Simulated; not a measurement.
# Angle-resolved view of the (110) face of MoSi2 (12-atom slab), part 2 of 3

How far below the vacuum do the levels of the (110) face of MoSi2 (12-atom slab) lie, and where along the normal do they sit?

DFT, PBE, plane-wave PAW, default files, scalar-relativistic.

So far. Step 2 (The crystal that the slab is cut from): The DOS rests on a finite mesh, so a small value at the Fermi level is uncertain. At the Fermi level the DOS is 0.26 states/eV a cell, and on the broadened curves Mo 4d holds 67 % of the total there.

## (3) Relaxation

System of this step: Si2Mo. The cell holds 12 atoms: 4 Mo and 8 Si. Its edges and angles: a = 4.535 Å, b = 4.525 Å, c = 22.788 Å, α = 90.0°, β = 90.0°, γ = 119.9°. It derives from Si2Mo. How the cell was made: stoichiometric; both faces alike. Regions: L1, 3 atoms (2 Si and 1 Mo); L2, 3 atoms (1 Mo and 2 Si); L3, 3 atoms (1 Mo and 2 Si); rest, 3 atoms (1 Mo and 2 Si). Vacuum lies along c.

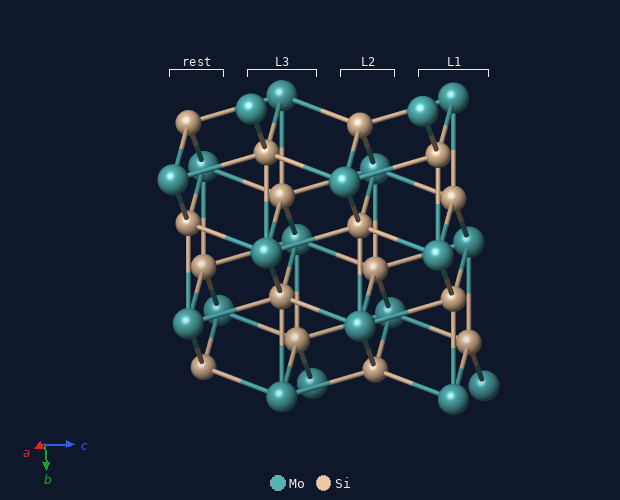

The cell of this step (molybdenum teal, silicon light orange). 1×2×1 cells are drawn. Some periodic images of atoms are drawn too.

The cut or typed positions aren't at rest, and spectra shift with geometry, so the relaxation comes first. 6 atoms are held to stand for the bulk.

Contents of input.yaml:

```yaml
crystal:
  lattice:
    - [4.5352872291, 0.0, 0.0]
    - [-2.2578503814, 3.9220035256, 0.0]
    - [0.0, 0.0, 22.7882250994]
  atoms:
    - { symbol: Mo, position: [1.0, 1.0, 0.648941505] }
    - { symbol: Si, position: [0.334, 0.667, 0.648941505] }
    - { symbol: Si, position: [0.666, 0.333, 0.648941505] }
    - { symbol: Mo, position: [1.0, 0.5, 0.549647168] }
    - { symbol: Si, position: [0.334, 0.167, 0.549647168] }
    - { symbol: Si, position: [0.666, 0.833, 0.549647168] }
    - { symbol: Mo, position: [1.0, 1.0, 0.450352832] }
    - { symbol: Si, position: [0.334, 0.667, 0.450352832] }
    - { symbol: Si, position: [0.666, 0.333, 0.450352832] }
    - { symbol: Mo, position: [1.0, 0.5, 0.351058495] }
    - { symbol: Si, position: [0.334, 0.167, 0.351058495] }
    - { symbol: Si, position: [0.666, 0.833, 0.351058495] }
kpoints:
  mp_grid: { grid: [8, 8, 1] }
scf:
  occupations: { method: fermi_dirac, width: 0.05 }
  n_extra_bands: 11
hamiltonian:
  xc: pbe
  pseudopotentials: { kind: paw }
output:
  forces: true
  write_potential: true
  volumetric_format: []
relax:
  f_tol: 0.03
  max_steps: 45
  constraints: [{ sites: [3, 4, 5, 6, 7, 8] }]
```

Command:

```sh
dft run input.yaml --threads 8 --pin off --max-ram 24576MiB --backend cpu --events-out ev --progress --plain --runs-dir out
```

Numbers of over 12 decimals in the logs are rounded to 6 here.

The program printed:

```text
[...]
Crystal: 12 atoms, lattice volume = 405.344 Å³
Basis set: ecut = 420 eV, 7927 PW (Γ), exchange–correlation on 64×64×320 points (8 copies of the dense FFT grid, shifted against one another)
Bands: 55, of which v1, the nominal top of the filled ones, is band 44 counted from 1 (43 counted from 0)
Symmetry: 8 space group operations
[...]
k-points: 21 of 64
[...]
SCF iter   1: F=—  HF=-24911.668431 eV  |F-HF|=—  |Δ(HF+E_count)|=         —  Δρ=5.66e-3  dr2=1.01e0  ethr=1.77e-3  ⟨swp⟩=11.2  Hψ=6726  notcnv=0  defer=10
[...]
SCF iter   7: F=-24911.568305 eV  HF=-24911.568304 eV  |F-HF|=1.20e-6  |Δ(HF+E_count)|=   2.38e-6  Δρ=1.81e-5  dr2=1.86e-6  ethr=2.56e-8  ⟨swp⟩=14.3  Hψ=11953  notcnv=0
SCF 1 converged in 7 iterations: F = -24911.568305 eV  dr2 = 1.86e-6
  Residual-converged pass: ⟨swp⟩=1.1  Hψ=1242  notcnv=0  max |occ|·‖R‖ = 7.0e-9 eV (tolerance 1.0e-8 eV)  dr2=1.86e-6  dr2_onsite=2.58e-8  max |Δocc| = 2.8e-10
[...]
relax step   1: F+E_penalty+E_count = -24911.56830480 eV  Δ(F+E_penalty+E_count) = +0.000e0 eV  max|allowed force component| = 1.277e0 eV/Å  Δτ_max = 0.0000 Å  (7 SCF iters, dr2 threshold 2.25e-5 eV, accepted)
[...]
iter 1 solved again at ethr=5.65e-4 eV; its pass at ethr=3.10e-3 eV (dr2=4.97e-1 eV) is discarded
[...]
SCF iter   6: F=-24911.608395 eV  HF=-24911.608384 eV  |F-HF|=1.06e-5  |Δ(HF+E_count)|=   4.89e-5  Δρ=5.01e-5  dr2=2.18e-5  ethr=1.14e-7  ⟨swp⟩=13.2  Hψ=12443  notcnv=0
SCF 2 converged in 6 iterations: F = -24911.608395 eV  dr2 = 2.18e-5
[...]
relax step   2: F+E_penalty+E_count = -24911.60839498 eV  Δ(F+E_penalty+E_count) = -4.009e-2 eV  max|allowed force component| = 1.216e0 eV/Å  Δτ_max = 0.1683 Å  (6 SCF iters, dr2 threshold 1.00e-4 eV, accepted)
SCF iter   1: F=—  HF=-24911.714025 eV  |F-HF|=—  |Δ(HF+E_count)|=         —  Δρ=3.29e-3  dr2=5.50e-2  ethr=8.20e-4  ⟨swp⟩=4.8  Hψ=2628  notcnv=0  defer=38
[...]
SCF iter   5: F=-24911.704066 eV  HF=-24911.704075 eV  |F-HF|=9.70e-6  |Δ(HF+E_count)|=   9.31e-6  Δρ=5.04e-5  dr2=2.56e-5  ethr=1.05e-7  ⟨swp⟩=13.0  Hψ=12392  notcnv=0
SCF 3 converged in 5 iterations: F = -24911.704066 eV  dr2 = 2.56e-5
relax step   3: F+E_penalty+E_count = -24911.70406559 eV  Δ(F+E_penalty+E_count) = -9.567e-2 eV  max|allowed force component| = 1.994e-1 eV/Å  Δτ_max = 0.0658 Å  (5 SCF iters, dr2 threshold 9.25e-5 eV, accepted)
[...]
relax step   4: F+E_penalty+E_count = -24911.70922495 eV  Δ(F+E_penalty+E_count) = -5.159e-3 eV  max|allowed force component| = 3.062e-2 eV/Å  Δτ_max = 0.0143 Å  (5 SCF iters, dr2 threshold 2.48e-6 eV, accepted)
SCF iter   1: F=—  HF=-24911.709267 eV  |F-HF|=—  |Δ(HF+E_count)|=         —  Δρ=1.74e-4  dr2=2.03e-4  ethr=3.38e-6  ⟨swp⟩=2.0  Hψ=2092  notcnv=0  defer=33
[...]
SCF iter   5: F=-24911.709484 eV  HF=-24911.709484 eV  |F-HF|=5.12e-8  |Δ(HF+E_count)|=   3.15e-8  Δρ=3.26e-6  dr2=7.38e-8  ethr=1.14e-10  ⟨swp⟩=10.9  Hψ=10275  notcnv=0
SCF 5 converged in 5 iterations: F = -24911.709484 eV  dr2 = 7.38e-8
relax step   5: F+E_penalty+E_count = -24911.70948398 eV  Δ(F+E_penalty+E_count) = -2.590e-4 eV  max|allowed force component| = 2.589e-3 eV/Å  Δτ_max = 0.0037 Å  (5 SCF iters, accepted)
NSCF: frozen V_eff on 21 k-points
the band table was solved once a step of the walk had ended and its energy, with any forces and stress, was formed, with the checks that follow a solve (7244 applications of the Hamiltonian). They found nothing against the state; the energy, forces and stress were not computed again (output.eigenvalues in the input reference)
WARN: The input density's exchange-correlation potential varies sharply where the density is thin. Do not read a vacuum level from v_tot or v_xc, or from such a field of the output density. On a cell that repeats whose density bears no net charge and no dipole along the vacuum's axis use v_es (v_loc + v_h of the components); under efield.dipole_correction with no amplitude use v_es + v_field, which holds any external [...]
SCF converged after 5 iterations
Free energy (F): -24911.709484 eV
[...]
Internal energy: -24911.669831 eV  (E = F + TS)
E sigma→0 (E₀):  -24911.689657 eV
Entropy (-TS):   -0.039653 eV (-3.304 meV/atom)
Fermi energy:    3.765585 eV
[...]
--- Forces (eV/Å), atoms counted from 1 ---
  atom   1  Mo    -0.00000000    -0.00000000    -0.00077279
  atom   2  Si     0.00258850     0.00149017    -0.00070349
  atom   3  Si    -0.00258850    -0.00149017    -0.00070349
  atom   4  Mo    -0.00000000    -0.00000000    -0.35698781
  atom   5  Si    -0.24756653    -0.14252108     0.33073125
  atom   6  Si     0.24756653     0.14252108     0.33073125
  atom   7  Mo    -0.00000000     0.00000000     0.35698781
  atom   8  Si    -0.24756653    -0.14252108    -0.33073125
  atom   9  Si     0.24756653     0.14252108    -0.33073125
  atom  10  Mo    -0.00000000     0.00000000     0.00077279
  atom  11  Si     0.00258850     0.00149017     0.00070349
  atom  12  Si    -0.00258850    -0.00149017     0.00070349
  max |Σ_I F_I| component: 1.37e-16 eV/Å
--- Band table (eV; the first three rows and the last of 21) ---
  k-point 0: bands = [... 40 lower, 2.9298, 4.0152, 4.1644, 4.2057, 4.2678, 4.3060, 4.4838, 4.5290, ... 7 higher]
  k-point 1: bands = [... 40 lower, 2.9874, 3.6359, 3.8514, 4.0250, 4.0492, 4.0988, 4.2096, 4.3600, ... 7 higher]
  k-point 2: bands = [... 40 lower, 2.7215, 2.8892, 3.4947, 3.5703, 3.7155, 3.9467, 4.3832, 4.6713, ... 7 higher]
  k-point 20: bands = [... 40 lower, 3.2187, 3.2424, 3.2912, 3.5405, 3.6020, 4.0366, 4.5844, 4.9968, ... 7 higher]
--- Relaxed structure (5 steps of the walk, 5 accepted, 0 SCFs on fresh bases) ---
  F+E_penalty+E_count = -24911.70948398 eV   max|allowed force component| = 2.589e-3 eV/Å
  atoms:
    - { symbol: Mo, position: [1.0, 1.000000, 0.645010] }
    - { symbol: Si, position: [0.325507, 0.662754, 0.649564] }
    - { symbol: Si, position: [0.674493, 0.337246, 0.649564] }
    - { symbol: Mo, position: [1.0, 0.500000, 0.549647168] }
    - { symbol: Si, position: [0.334, 0.167000, 0.549647168] }
    - { symbol: Si, position: [0.666, 0.833000, 0.549647168] }
    - { symbol: Mo, position: [1.0, 1.000000, 0.450353] }
    - { symbol: Si, position: [0.334, 0.667000, 0.450353] }
    - { symbol: Si, position: [0.666, 0.333000, 0.450353] }
    - { symbol: Mo, position: [1.0, 0.500000, 0.354990] }
    - { symbol: Si, position: [0.325507, 0.162754, 0.350436] }
    - { symbol: Si, position: [0.674493, 0.837246, 0.350436] }
```

It took 34 s on 8 threads of Arm Neoverse N1, shared host; peak memory 1.5 GiB; 4.2 min of CPU time.

The steps of the relaxation:

| step | energy less that of the first step (eV) | largest force component (eV/Å) |
| --- | --- | --- |
| 1 | 0.0000 | 1.2772 |
| 2 | -0.0401 | 1.2164 |
| 3 | -0.1358 | 0.1994 |
| 4 | -0.1409 | 0.0306 |
| 5 | -0.1412 | 0.0026 |

Forces are held to the 8 operations that the run works with; a distortion that breaks them can't arise in this run.

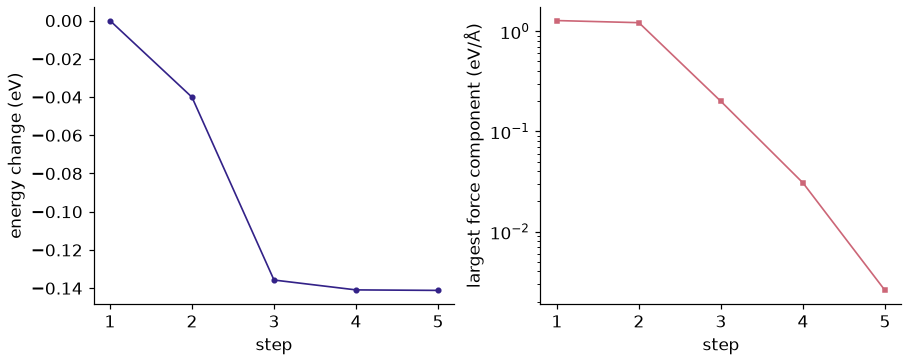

Energy and largest force along the relaxation.

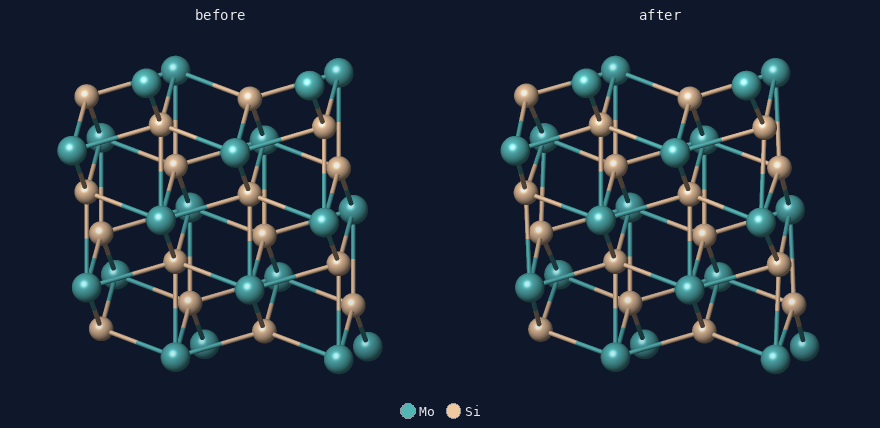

Before and after, at one scale.

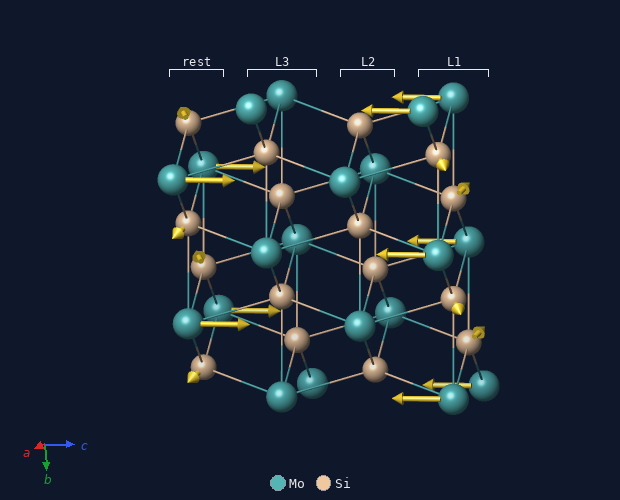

Displacements in the relaxation, exaggerated; the longest in the cell stands for 0.09 Å. 1×2×1 cells are drawn. Some periodic images of atoms are drawn too.

The atoms that moved most (Å):

| atom | dx | dy | dz | length |
| --- | --- | --- | --- | --- |
| Mo1 | 0.000 | 0.000 | -0.090 | 0.090 |
| Mo10 | 0.000 | 0.000 | 0.090 | 0.090 |
| Si2 | -0.029 | -0.017 | 0.014 | 0.036 |
| Si3 | 0.029 | 0.017 | 0.014 | 0.036 |
| Si12 | 0.029 | 0.017 | -0.014 | 0.036 |
| Si11 | -0.029 | -0.017 | -0.014 | 0.036 |

This step gave:

```
free energy               : -24911.7095 eV
energy at zero smearing   : -24911.6897 eV
smearing term TS          : 0.03965 eV
Fermi energy              : 3.766 eV
symmetry operations       : 8
work function, upper face : 4.203 eV
work function, lower face : 4.203 eV
```

The relaxation ends 12 meV an atom lower, with a largest force component of 0.0026 eV/Å on the free atoms.

## (4) Bands by layer

This is the main run. States are solved along the surface zone's path and weighed by where they lie along the normal, since photoemission sees the top layers.

Contents of input.yaml:

```yaml
crystal:
  lattice:
    - [4.5352872291, 0.0, 0.0]
    - [-2.2578503814, 3.9220035256, 0.0]
    - [0.0, 0.0, 22.7882250994]
  atoms:
    - { symbol: Mo, position: [1.0, 1.0, 0.6450099879] }
    - { symbol: Si, position: [0.3255074365, 0.6627537183, 0.6495640494] }
    - { symbol: Si, position: [0.6744925635, 0.3372462817, 0.6495640494] }
    - { symbol: Mo, position: [1.0, 0.5, 0.549647168] }
    - { symbol: Si, position: [0.334, 0.167, 0.549647168] }
    - { symbol: Si, position: [0.666, 0.833, 0.549647168] }
    - { symbol: Mo, position: [1.0, 1.0, 0.450352832] }
    - { symbol: Si, position: [0.334, 0.667, 0.450352832] }
    - { symbol: Si, position: [0.666, 0.333, 0.450352832] }
    - { symbol: Mo, position: [1.0, 0.5, 0.3549900121] }
    - { symbol: Si, position: [0.3255074365, 0.1627537183, 0.3504359506] }
    - { symbol: Si, position: [0.6744925635, 0.8372462817, 0.3504359506] }
kpoints:
  mp_grid: { grid: [10, 10, 1] }
scf:
  occupations: { method: fermi_dirac, width: 0.05 }
  n_extra_bands: 11
hamiltonian:
  xc: pbe
  pseudopotentials: { kind: paw }
output:
  forces: true
  write_potential: true
  volumetric_format: []
  dos:
    projected: true
    de: 0.05
    e_range: [-30, 12]
    method: { smearing: { sigma: 0.15, scheme: gaussian } }
  eigenstates:
    kpoints:
      - [0.5, 0.0, 0.0]
      - [0.4375, 0.0, 0.0]
      - [0.375, 0.0, 0.0]
      - [0.3125, 0.0, 0.0]
      - [0.25, 0.0, 0.0]
      - [0.1875, 0.0, 0.0]
      # [... 22 more points ...]
      - [0.07142857, 0.07142857, 0.0]
      - [0.03571429, 0.03571429, 0.0]
    e_range: [-8.0, 4.0]
    unfold:
      supercell_matrix: [[1, 0, 0], [0, 1, 0], [0, 0, 1]]
      layers:
        axis: 3
        edges: [0.178661, 0.424345, 0.573809, 0.573909, 0.825093]
```

The program printed:

```text
[...]
Crystal: 12 atoms, lattice volume = 405.344 Å³
Basis set: ecut = 420 eV, 7927 PW (Γ), exchange–correlation on 64×64×320 points (8 copies of the dense FFT grid, shifted against one another)
Bands: 55, of which v1, the nominal top of the filled ones, is band 44 counted from 1 (43 counted from 0)
Symmetry: 8 space group operations
[...]
k-points: 31 of 100
[...]
SCF iter   1: F=—  HF=-24911.835802 eV  |F-HF|=—  |Δ(HF+E_count)|=         —  Δρ=6.38e-3  dr2=1.40e0  ethr=1.77e-3  ⟨swp⟩=10.9  Hψ=9944  notcnv=0  defer=17
[...]
SCF iter  10: F=-24911.706059 eV  HF=-24911.706059 eV  |F-HF|=3.93e-9  |Δ(HF+E_count)|=   3.06e-8  Δρ=1.15e-6  dr2=9.37e-9  ethr=1.14e-10  ⟨swp⟩=25.3  Hψ=15824  notcnv=0
SCF 1 converged in 10 iterations: F = -24911.706059 eV  dr2 = 9.37e-9
[...]
SCF converged after 10 iterations
Free energy (F): -24911.706059 eV
[...]
Internal energy: -24911.663186 eV  (E = F + TS)
E sigma→0 (E₀):  -24911.684623 eV
Entropy (-TS):   -0.042873 eV (-3.573 meV/atom)
Fermi energy:    3.779421 eV
[...]
--- Forces (eV/Å), atoms counted from 1 ---
  atom   1  Mo     0.00000000     0.00000000     0.01228298
  atom   2  Si     0.03126896     0.01800117    -0.00274762
  atom   3  Si    -0.03126896    -0.01800117    -0.00274762
  atom   4  Mo     0.00000000     0.00000000    -0.36336075
  atom   5  Si    -0.24244158    -0.13957071     0.32914738
  atom   6  Si     0.24244158     0.13957071     0.32914738
  atom   7  Mo    -0.00000000    -0.00000000     0.36336075
  atom   8  Si    -0.24244158    -0.13957071    -0.32914738
  atom   9  Si     0.24244158     0.13957071    -0.32914738
  atom  10  Mo    -0.00000000    -0.00000000    -0.01228298
  atom  11  Si     0.03126896     0.01800117     0.00274762
  atom  12  Si    -0.03126896    -0.01800117     0.00274762
  max |Σ_I F_I| component: 1.39e-17 eV/Å
--- Band table (eV; the first three rows and the last of 31) ---
  k-point 0: bands = [... 40 lower, 2.9285, 4.0144, 4.1598, 4.2044, 4.2672, 4.3016, 4.4846, 4.5300, ... 7 higher]
  k-point 1: bands = [... 40 lower, 2.9762, 3.7881, 3.9430, 4.0502, 4.1123, 4.1658, 4.3115, 4.3783, ... 7 higher]
  k-point 2: bands = [... 40 lower, 2.8831, 3.1477, 3.6307, 3.7483, 3.8451, 3.9407, 4.1580, 4.4508, ... 7 higher]
  k-point 30: bands = [... 40 lower, 3.2158, 3.2404, 3.2919, 3.5420, 3.6031, 4.0369, 4.5828, 4.9959, ... 7 higher]
```

Wall time 27 s (8 threads); peak memory 1.7 GiB; 3.4 min of CPU time.

Numbers from this step:

```
free energy                                    : -24911.7061 eV
energy at zero smearing                        : -24911.6846 eV
smearing term TS                               : 0.04287 eV
Fermi energy                                   : 3.779 eV
share of occupied states in no projected shell : 0.0155 of the occupied states in the window
DOS at the Fermi level                         : 5.216 states/eV/cell
work function, upper face                      : 4.190 eV
work function, lower face                      : 4.190 eV
```

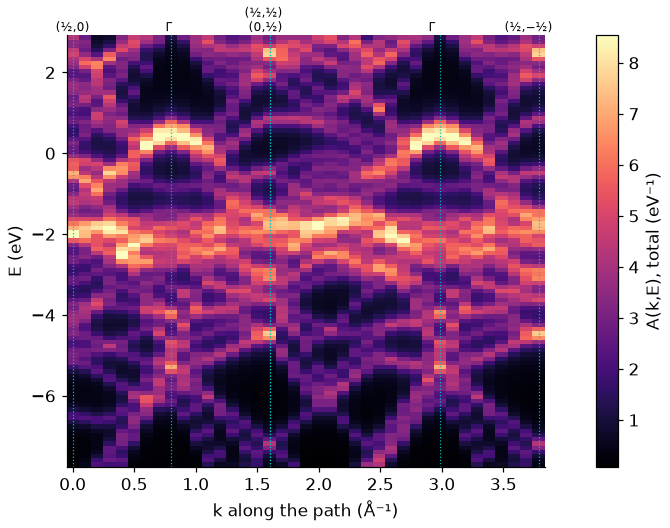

A(k,E), total over k along the path and E. Zero: Fermi level.

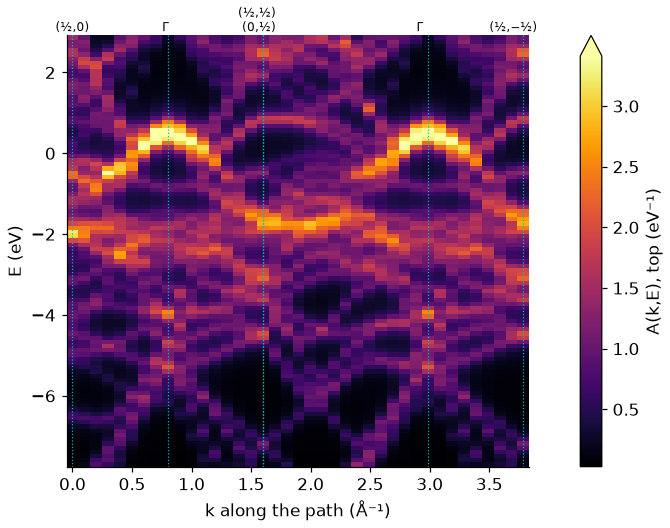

A(k,E), top over k along the path and E. Zero: Fermi level.

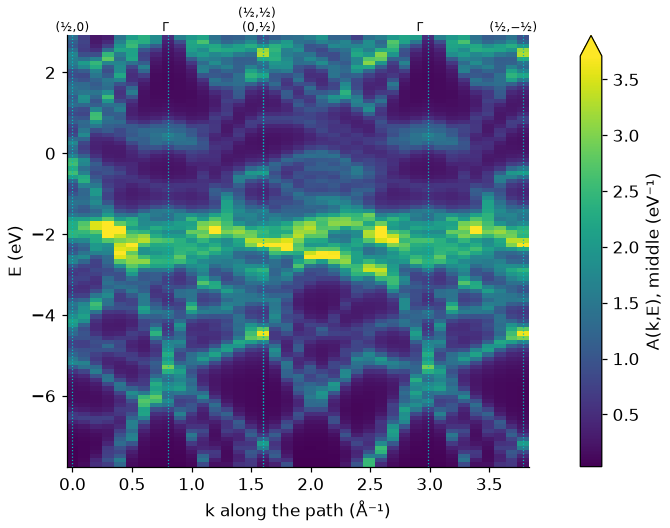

A(k,E), middle over k along the path and E. Zero: Fermi level.

Peaks of A(k,E) at the labelled points: for each region the eleven nearest the zero at most, each over 6 % of that point's highest, and the highest may be left out; weight and spread sum the levels within three half widths or 0.3 eV, so near peaks share levels. Peaks of the spectral function, the first 40 of 150 rows:

| point | weight on | E (eV) | A (1/eV) | weight near the peak | rms spread of levels (eV) |
| --- | --- | --- | --- | --- | --- |
| (½,0) | total | -2.64 | 3.107 | 1 | 0 |
| (½,0) | total | -2 | 9.184 | 6 | 0.15 |
| (½,0) | total | -1.2 | 4.445 | 3 | 0.231 |
| (½,0) | total | -0.52 | 7.453 | 5 | 0.161 |
| (½,0) | total | -0.24 | 5.836 | 5 | 0.161 |
| (½,0) | total | 0.24 | 3.179 | 2 | 0.217 |
| (½,0) | total | 0.8 | 2.984 | 2 | 0.207 |
| (½,0) | total | 1.22 | 3.24 | 3 | 0.304 |
| (½,0) | total | 1.58 | 3.761 | 3 | 0.22 |
| (½,0) | total | 1.72 | 3.723 | 2 | 0.102 |
| (½,0) | total | 2.46 | 4.915 | 4 | 0.242 |
| (½,0) | top | -2.62 | 0.674 | 0.154 | 0 |
| (½,0) | top | -2 | 3.352 | 2.05 | 0.136 |
| (½,0) | top | -1.14 | 1.556 | 0.723 | 0.081 |
| (½,0) | top | -0.54 | 2.489 | 1.546 | 0.161 |
| (½,0) | top | -0.24 | 1.601 | 1.546 | 0.161 |
| (½,0) | top | 0.24 | 0.745 | 0.506 | 0.212 |
| (½,0) | top | 0.8 | 0.918 | 0.599 | 0.206 |
| (½,0) | top | 1.22 | 0.945 | 0.9 | 0.309 |
| (½,0) | top | 1.72 | 1.219 | 0.651 | 0.102 |
| (½,0) | top | 2.5 | 1.683 | 1.23 | 0.225 |
| (½,0) | middle | -2 | 2.507 | 1.922 | 0.17 |
| (½,0) | middle | -1.78 | 2.323 | 1.922 | 0.17 |
| (½,0) | middle | -1.24 | 1.402 | 1.081 | 0.234 |
| (½,0) | middle | -0.5 | 2.563 | 1.929 | 0.154 |
| (½,0) | middle | -0.22 | 2.67 | 1.929 | 0.154 |
| (½,0) | middle | 0.26 | 1.708 | 1 | 0.212 |
| (½,0) | middle | 0.8 | 1.157 | 0.81 | 0.206 |
| (½,0) | middle | 1.22 | 1.363 | 1.21 | 0.296 |
| (½,0) | middle | 1.56 | 1.433 | 1.145 | 0.218 |
| (½,0) | middle | 2.2 | 1.587 | 1.387 | 0.269 |
| (½,0) | middle | 2.42 | 1.679 | 1.558 | 0.267 |
| Γ | total | -4.7 | 5.553 | 3 | 0.129 |
| Γ | total | -3.96 | 6.676 | 3 | 0.033 |
| Γ | total | -3.34 | 3.033 | 1 | 0 |
| Γ | total | -2.64 | 4.565 | 3 | 0.161 |
| Γ | total | -2.16 | 6.055 | 5 | 0.231 |
| Γ | total | -1.82 | 5.499 | 5 | 0.27 |
| Γ | total | -1.46 | 3.329 | 3 | 0.177 |
| Γ | total | -0.86 | 2.704 | 1 | 0 |

[end of part 2 of 3]

[Logs are printed without paths, hosts, clocks, repeated set-up lines and the standing remarks that a program may print on its own settings, such as how far it seeks lower states.]

[Hosts, paths, dates, database ids (printed as entryN), source tags and the programs' standing remarks are cut or masked in the printed files.]

[Maps of the electrostatic potential energy from the program leave out the sawtooth potential of an applied field or a dipole correction, so their vacuum need not be flat; work functions include it.]
